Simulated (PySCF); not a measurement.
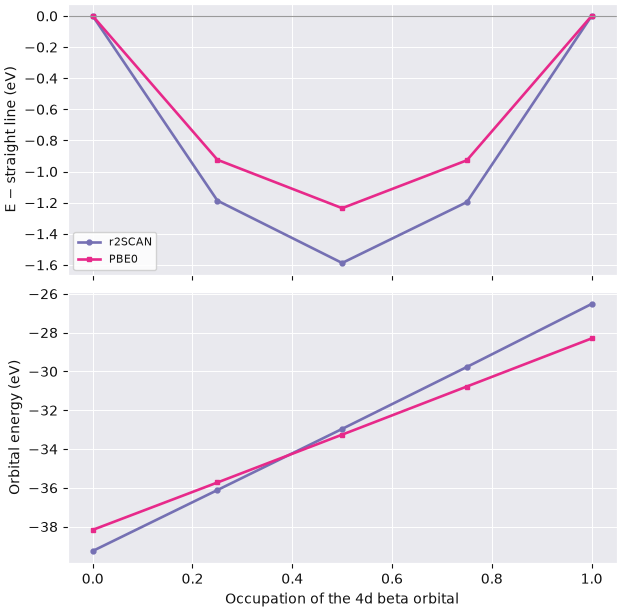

One 4d beta orbital of Ag²⁺ ([Kr] 4d⁹) is emptied in steps. The plot gives the energy less the straight line between the integer ends; the lower panel gives the orbital energy. PySCF, jorge-DZP-DKH, spin-free X2C-1e, unrestricted single determinants, no spin-orbit coupling.

**What do the curves say about each method?**

r2SCAN: convex (delocalisation error), largest departure −1.6 eV, removal energy 32.94 eV, orbital energy from −26.5 eV when full to −39.3 eV when empty; PBE0: convex (delocalisation error), largest departure −1.2 eV, removal energy 33.25 eV, orbital energy from −28.3 eV when full to −38.2 eV when empty. The NIST semi-empirical removal energy is 34.80 eV. The exact energy is a straight line between whole electron numbers.
